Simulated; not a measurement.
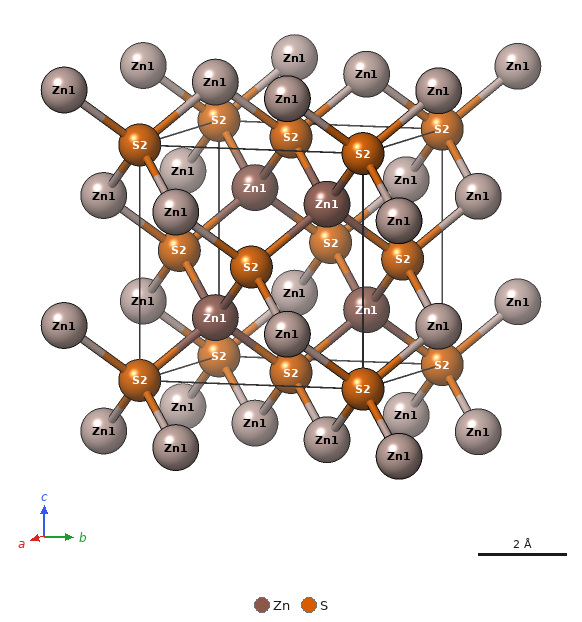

The structure as given in the input (ball-and-stick view of the cell 4 times as large as that of the calculation, set on its symmetry axes, seen slightly off an axis; neighbours outside the cell are drawn fainter; atoms are numbered from 1 in the order of the input). An atom can appear more than once, as a periodic image. Near neighbours in the periodic cell (some may lie outside the picture): Zn has 4 S at 2.36 Å; S has 4 Zn at 2.36 Å.

Run report: ZnS, single-point calculation

System: ZnS (2 atoms in the cell).
Method: DFT, HSE06, plane waves, PAW, no spin polarisation (unnamed code).

The structure derives from an entry of the Crystallography Open Database. Figures and captions count atoms from 1; the log counts them from 0 in places.

The program's output
```
Warning: output.stress: scf.convergence.dr2_threshold = 1e-7 eV (the SCF's general default) is looser than the 2e-10 eV advised for a printed stress (1e-10 eV for each atom of the cell: 2). What an SCF threshold leaves in a stress goes as its square root, and in the free energy as the threshold itself, and one threshold admits the most on a small cell: of the crystals measured, under no hybrid functional and no lock of the moments, on runs that ended without the residual-converged pass, on stresses that held no estimate of that error, the worst erred by over 100 MPa in a component at 1e-7 eV an atom and by under 5 at 1e-10. Set scf.convergence.dr2_threshold to 2e-10 eV or tighter. The threshold is an SCF's pass mark: one that does not reach it within its budget of iterations ends unconverged, or closes short of it on a stop that the run arms, and scf.convergence.dr2_threshold's page says what that costs each kind of run
Warning: output.stress: scf.exx.energy_threshold = 1e-6 eV is looser than the 2e-8 eV advised for a stress under a hybrid functional (1e-8 eV for each atom of the cell: 2). Every SCF of the exchange loop can meet its threshold on dr2 while the loop round them stops early: no threshold on dr2 bounds what that leaves in the stress. Set scf.exx.energy_threshold to 2e-8 eV or tighter. The threshold is the loop's pass mark: a loop that does not reach it within its budget of cycles ends unconverged, and scf.exx.energy_threshold's page has the law
Engine: dft, aarch64-unknown-linux-gnu
Pseudopotentials: kind: paw
Pseudopotential: Zn, paw, valence charge 12, recommended cutoff 420 eV (normal), Zn.paw
Pseudopotential: S, paw, valence charge 6, recommended cutoff 420 eV (normal), S.paw
Functional definition: HSE06
  parameter a = 0.25
  parameter omega = 0.11/bohr
  exchange = pbe_x - a*pbe_x_sr(omega) + a*exact_x_sr(omega)
  correlation = pbe_c
Crystal: 2 atoms, lattice volume = 40.313 Å³
Basis set: ecut = 420 eV, 749 PW (Γ), exchange–correlation on 81×81×81 points (27 copies of the dense FFT grid, shifted against one another)
Bands: 13, of which v1, the nominal top of the filled ones, is band 9 counted from 1 (8 counted from 0)
Symmetry: 24 space group operations
Space group: F-43m (ITA 216), of the structure as read, at distance tolerance 3.4e-5 Å
k-points: 16 of 216 (time reversal used)
Non-local potential: Zn, projectors of the file, l = 0: 2, l = 1: 2, l = 2: 3, l = 3: 1
Non-local potential: S, projectors of the file, l = 0: 2, l = 1: 2, l = 2: 2
PAW form: soft (Blöchl's): semilocal exchange-correlation on the pseudo side does not see the compensation charge
PAW frozen core: Zn, regenerated for the run's functional, and the local potential with it (the file was generated under x = pbe(κ = 0.804, μ = 0.2195149727645171), c = pbe(β = 0.06672455060314922))
PAW frozen core: S, regenerated for the run's functional, and the local potential with it (the file was generated under x = pbe(κ = 0.804, μ = 0.2195149727645171), c = pbe(β = 0.06672455060314922))
PAW one-centre angular grid: Zn, 590 points (default); XC on 64 Gauss nodes
PAW one-centre angular grid: S, 110 points (default); XC on 64 Gauss nodes
Initial density: superposition of atomic densities (neutral atoms: chi_scale 0, normalization atom), corrected by the library's trained network
Initial wavefunctions: pseudopotential atomic-orbital guess
Functional: x = pbe(κ = 0.804, μ = 0.2195149727645171), c = pbe(β = 0.06672455060314922), warm-up for x = pbe(κ = 0.804, μ = 0.2195149727645171) + 0.25 (exact − pbe) at short range (hse, ω = 0.20786987370883472 Å⁻¹), c = pbe(β = 0.06672455060314922); HSE06 as pw.x's `hse` composes it (authors' and Libxc's form: `xc: wpbeh`)
SCF iter   1: F=—  HF=-4222.732285 eV  |F-HF|=—  |Δ(HF+E_count)|=         —  Δρ=1.70e-3  dr2=1.25e-3  ethr=1.77e-3  ⟨swp⟩=10.0  Hψ=1088  notcnv=0
preconditioner: auto → none  [insulator: Δε(μ)=2.015 eV  Ē_g=12.134 eV  σ=0.100 eV  W_gap=1.00  n_scr=14 (ndim 8)  ℏωp=24.8 eV  f_vac=0.029  D(μ)=-0.00/eV (n_scr^D=0)]
SCF iter   2: F=—  HF=-4222.732010 eV  |F-HF|=—  |Δ(HF+E_count)|=   2.75e-4  S|Δr|=    0.00e0  Δρ=1.41e-3  dr2=5.23e-4  ethr=6.94e-6  ⟨swp⟩=4.1  Hψ=638  notcnv=0
iter 3 solved again at ethr=2.28e-8 eV; its pass at ethr=2.91e-6 eV (dr2=4.10e-6 eV) is discarded
SCF iter   3: F=-4222.731825 eV  HF=-4222.731795 eV  |F-HF|=3.02e-5  |Δ(HF+E_count)|=   2.15e-4  S|Δr|=    0.00e0  Δρ=1.59e-4  dr2=4.87e-6  ethr=2.28e-8  ⟨swp⟩=3.5  Hψ=930  notcnv=0
SCF 1 stopped early in 3 iterations: F = -4222.731825 eV  dr2 = 4.87e-6
  greatest PAW one-centre occupation: 0.983 electrons in one spin orbital (limit 2), on the Zn atom at site 0 (counted from 0), in its partial waves of l = 2
Initial density: handed on by an earlier stage of this run
Initial wavefunctions: those handed on with the density
Functional: x = pbe(κ = 0.804, μ = 0.2195149727645171) + 0.25 (exact − pbe) at short range (hse, ω = 0.20786987370883472 Å⁻¹), c = pbe(β = 0.06672455060314922); HSE06 as pw.x's `hse` composes it (authors' and Libxc's form: `xc: wpbeh`)
Exchange kernel: α = 0.2500, screened, ω = 0.2079 Å⁻¹, Wigner–Seitz truncation, v(0) = 1046.4180 eV·Å³, q-mesh 6×6×6, nearest image of the exchange supercell L = 23.09 Å, pair-density grid 15×15×15, without the augmentation charges, whose exchange is taken in its separable form by FFT convolution over the k-point mesh (sized by the pseudopotential files, 24×24×24 at the most), smooth part of the exact exchange by density-matrix convolution
Frozen-core exchange: fock
SCF iter   1: F=—  HF=-4223.426245 eV  |F-HF|=—  |Δ(HF+E_count)|=         —  Δρ=2.16e-2  dr2=9.75e-2  ethr=2.71e-7  ⟨swp⟩=7.5  Hψ=1215  notcnv=0
preconditioner: auto → none  [insulator: Δε(μ)=3.202 eV  Ē_g=14.745 eV  σ=0.100 eV  W_gap=1.00  n_scr=14 (ndim 8)  ℏωp=24.8 eV  f_vac=0.027  D(μ)=-0.00/eV (n_scr^D=0)]
SCF iter   2: F=—  HF=-4223.399062 eV  |F-HF|=—  |Δ(HF+E_count)|=   2.72e-2  S|Δr|=    0.00e0  Δρ=3.36e-3  dr2=6.64e-3  ethr=2.71e-7  ⟨swp⟩=6.0  Hψ=919  notcnv=0
SCF iter   3: F=—  HF=-4223.392637 eV  |F-HF|=—  |Δ(HF+E_count)|=   6.42e-3  S|Δr|=    0.00e0  Δρ=3.25e-3  dr2=2.95e-3  ethr=2.71e-7  ⟨swp⟩=5.0  Hψ=790  notcnv=0
SCF iter   4: F=—  HF=-4223.392516 eV  |F-HF|=—  |Δ(HF+E_count)|=   1.21e-4  S|Δr|=    0.00e0  Δρ=5.94e-4  dr2=1.35e-3  ethr=2.71e-7  ⟨swp⟩=4.0  Hψ=612  notcnv=0
SCF iter   5: F=—  HF=-4223.402391 eV  |F-HF|=—  |Δ(HF+E_count)|=   9.88e-3  S|Δr|=    0.00e0  Δρ=2.02e-3  dr2=8.72e-4  ethr=2.71e-7  ⟨swp⟩=5.0  Hψ=741  notcnv=0
SCF iter   6: F=—  HF=-4223.402076 eV  |F-HF|=—  |Δ(HF+E_count)|=   3.15e-4  S|Δr|=    0.00e0  Δρ=1.30e-4  dr2=2.37e-5  ethr=2.71e-7  ⟨swp⟩=4.0  Hψ=628  notcnv=0
SCF iter   7: F=—  HF=-4223.402207 eV  |F-HF|=—  |Δ(HF+E_count)|=   1.31e-4  S|Δr|=    0.00e0  Δρ=2.42e-4  dr2=1.35e-5  ethr=2.32e-8  ⟨swp⟩=4.4  Hψ=714  notcnv=0
SCF iter   8: F=-4223.402203 eV  HF=-4223.402203 eV  |F-HF|=4.75e-8  |Δ(HF+E_count)|=   4.60e-6  S|Δr|=    0.00e0  Δρ=1.77e-5  dr2=7.68e-7  ethr=2.32e-8  ⟨swp⟩=4.0  Hψ=513  notcnv=0
SCF 2 stopped early in 8 iterations: F = -4223.402203 eV  dr2 = 7.68e-7
  greatest PAW one-centre occupation: 0.986 electrons in one spin orbital (limit 2), on the Zn atom at site 0 (counted from 0), in its partial waves of l = 2
hybrid outer 1: dexx = +1.033e-2 eV, tail = 3.73e-5 eV
Exchange kernel: α = 0.2500, screened, ω = 0.2079 Å⁻¹, Wigner–Seitz truncation, v(0) = 1046.4180 eV·Å³, q-mesh 6×6×6, nearest image of the exchange supercell L = 23.09 Å, pair-density grid 15×15×15, without the augmentation charges, whose exchange is taken in its separable form by FFT convolution over the k-point mesh (sized by the pseudopotential files, 24×24×24 at the most), smooth part of the exact exchange by density-matrix convolution
Frozen-core exchange: fock
SCF iter   1: F=—  HF=-4223.401631 eV  |F-HF|=—  |Δ(HF+E_count)|=         —  Δρ=1.08e-4  dr2=3.36e-6  ethr=1.04e-6  ⟨swp⟩=3.1  Hψ=464  notcnv=0
preconditioner: auto → none  [insulator: Δε(μ)=3.233 eV  Ē_g=14.462 eV  σ=0.100 eV  W_gap=1.00  n_scr=14 (ndim 8)  ℏωp=24.8 eV  f_vac=0.031  D(μ)=-0.00/eV (n_scr^D=0)]
SCF iter   2: F=—  HF=-4223.401631 eV  |F-HF|=—  |Δ(HF+E_count)|=   4.34e-7  S|Δr|=    0.00e0  Δρ=1.53e-5  dr2=1.97e-7  ethr=1.53e-8  ⟨swp⟩=3.3  Hψ=492  notcnv=0
SCF iter   3: F=—  HF=-4223.401632 eV  |F-HF|=—  |Δ(HF+E_count)|=   1.02e-6  S|Δr|=    0.00e0  Δρ=2.07e-5  dr2=8.90e-8  ethr=2.36e-10  ⟨swp⟩=4.4  Hψ=697  notcnv=0
SCF iter   4: F=-4223.401631 eV  HF=-4223.401631 eV  |F-HF|=7.48e-10  |Δ(HF+E_count)|=   4.80e-8  S|Δr|=    0.00e0  Δρ=1.50e-6  dr2=3.59e-9  ethr=2.36e-10  ⟨swp⟩=4.0  Hψ=531  notcnv=0
SCF 3 converged in 4 iterations: F = -4223.401631 eV  dr2 = 3.59e-9
  Residual-converged pass: ⟨swp⟩=3.0  Hψ=406  notcnv=0  max |occ|·‖R‖ = 2.3e-6 eV (tolerance 2.4e-6 eV)  dr2=3.66e-9  dr2_onsite=5.82e-10  max |Δocc| = 3.1e-120
```

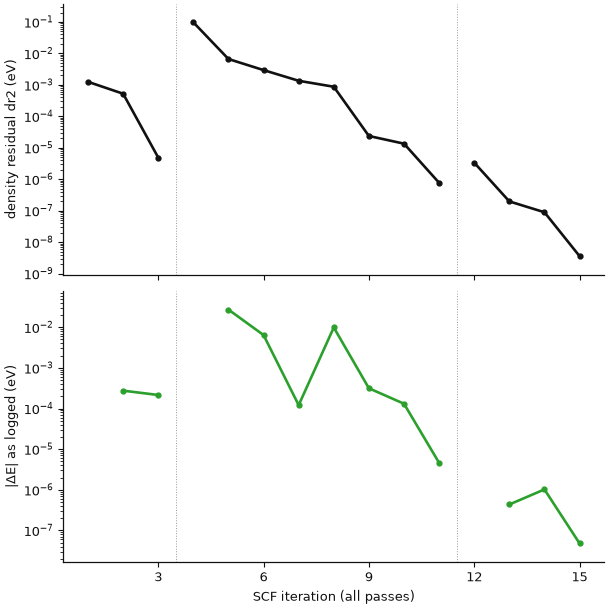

Convergence of the self-consistent field: density residual dr2 and size of the energy change against the SCF iteration. The run starts with a semilocal functional; after that each stretch between dotted lines is one SCF of the hybrid functional between two exact rebuilds of the exchange operator by the outer loop. Early passes are stopped at a loose threshold. The passes take 3, 8 and 4 iterations.

```
hybrid outer 2: dexx = +9.960e-7 eV, tail = 2.07e-8 eV, Δε = 3.35e-3 eV (about 9.65e-5 eV left of the loop's levels)
hybrid SCF converged: 2 outer / 12 inner (+3 warm-up), last move |dexx| = 9.96e-7 eV, tail = 2.07e-8 eV
Stability not checked: this state was not tested for a lower state beside it, because the functional holds exact exchange (a hybrid, or Hartree-Fock), whose exchange loop this test does not read (fock_operator; see scf.lower_state_search)
Free energy (F): -4223.401631 eV
Frozen-core exchange: fock
Harris-Foulkes:  -4223.401631 eV  (|F-HF|=7.48e-10)
Internal energy: -4223.401631 eV  (E = F + TS)
E sigma→0 (E₀):  -4223.401631 eV
Fermi energy:    6.399631 eV
Step filling:    the computed levels leave a gap of 3.2340 eV = 32.3 smearing widths at the electron count; against every level under it full and every level over it empty, smearing changes F+E_penalty+E_count by +1.26e-114 meV and its σ→0 estimate by -1.64e-112 meV
--- Per-component energies (eV) ---
  E_band       = -30.799718
  E_kinetic    = 237.247219
  E_local      = -2065.046921  (includes V_loc(G=0)·N_el)
  E_nonlocal   = 647.469376
  E_hartree    = 867.921108
  E_xc         = -186.415396
  E_vxc        = -111.434537  (∫ρ·V_xc dr)
  E_exx        = -53.168542  (= α·E_x^exact, valence–valence)
  E_paw        = -2427.548144  (= ΣΔE_a)
  E_vpaw       = -368.539810  (= ΣTr[D̂ρ^β])
  E_aug_tail   = -0.000351  (compensation charges beyond the density's cutoff)
  E_ewald      = -1244.407298
  E_core_change = 0.547318  (= ΣΔE_core)
  E_smearing   = 0.000000  (= −TS)
  E_closure    = 0.000001  (closes the sum)
  Σ components = -4223.401631   (vs F -4223.401631, Δ=9.09e-13)
--- Forces (eV/Å), atoms counted from 1 ---
  atom   1  Zn    -0.00000000     0.00000000     0.00000000
  atom   2  S      0.00000000    -0.00000000    -0.00000000
  max |Σ_I F_I| component: 5.55e-17 eV/Å
--- Stress (GPa, compression-positive) ---
       -0.702544      -0.000000      -0.000000
        0.000000      -0.702544       0.000000
       -0.000000       0.000000      -0.702544
  P = ⅓ Tr σ = -0.7025 GPa (-7.025 kbar)
--- Band table (eV; the first three rows and the last of 16) ---
  k-point 0: bands = ["-9.3755", "-3.0528", "-3.0528", "-3.0528", "-2.6364", "-2.6364", "4.7809", "4.7809", "4.7809", "8.0149", "12.4765", "12.4765", "12.4765"]
  k-point 1: bands = ["-9.1658", "-3.0221", "-3.0221", "-3.0114", "-2.6381", "-2.6381", "3.0513", "4.5331", "4.5331", "9.1475", "12.4072", "12.8921", "12.8921"]
  k-point 2: bands = ["-8.6964", "-2.9704", "-2.9704", "-2.7786", "-2.6279", "-2.6279", "0.6304", "4.0980", "4.0980", "9.4241", "13.1117", "13.1117", "13.8742"]
  k-point 15: bands = ["-8.1139", "-2.8973", "-2.8177", "-2.7195", "-2.6131", "-2.2538", "0.0261", "2.0577", "2.1500", "10.6906", "11.4236", "15.1093", "15.1230"]
```

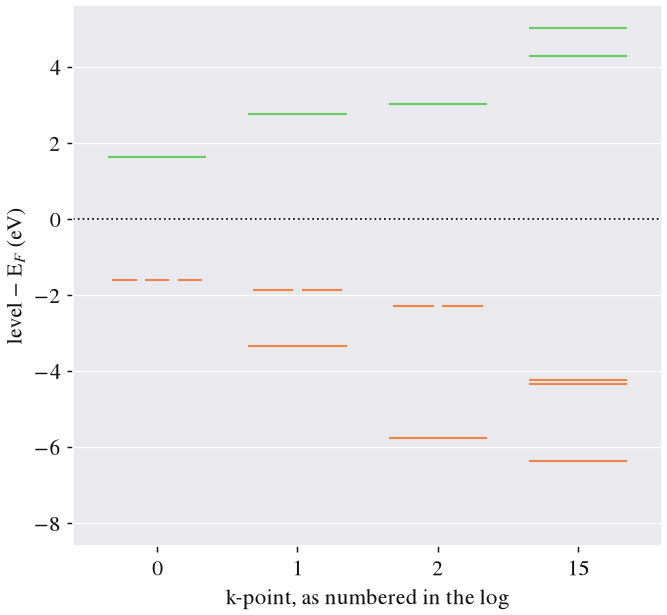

Kohn–Sham levels near the Fermi level (dotted) at the few k-points that the log prints; levels within 0.02 eV of each other stand side by side. Among these points the highest filled and lowest empty levels are 3.23 eV apart, which is the gap on the mesh.

This output came from the following input.

The input
```yaml
crystal:
  lattice:
    - [0.0, 2.7214810264, 2.7214810264]
    - [2.7214810264, 0.0, 2.7214810264]
    - [2.7214810264, 2.7214810264, 0.0]
  atoms:
    - { symbol: Zn, position: [0.25, 0.25, 0.25] }
    - { symbol: S, position: [0.0, 0.0, 0.0] }
basis:
  ecutwfc: 420
  xc_grid: 3
kpoints:
  mp_grid: { grid: [6, 6, 6] }
hamiltonian:
  xc: hse06
scf:
  occupations: { method: methfessel_paxton, width: 0.1 }
output:
  forces: true
  eigenvalues: true
  stress: true
```

Launch command:
```bash
dft run input.yaml --threads 2 --pin off --max-ram 5120MiB --backend cpu --events-out ev --progress --plain --runs-dir out
```

Summary

- outcome: converged
- space group (tolerance 0.01 Å): F-43m (216)
- electrons treated: 18
- free energy: −4223.4016 eV
- Fermi energy: 6.400 eV
- gap on the k-point mesh: 3.23 eV
- pressure: −0.70 GPa
- largest force (length of the vector): under 0.001 eV/Å
- hardware: 2 threads of Arm Neoverse V2, 24 GiB of memory available, shared host
- wall time: 16 s (CPU time 28 s)
- peak memory: 1.1 GiB

Remarks

Settings chosen away from the usual ones: scf.occupations.method set to methfessel_paxton (from gaussian); scf.occupations.width set to 0.1 (from 0.02); basis.xc_grid set to 3. The program warns: the exchange loop's threshold is looser than advised for the stress; the SCF threshold is looser than advised for the printed stress.
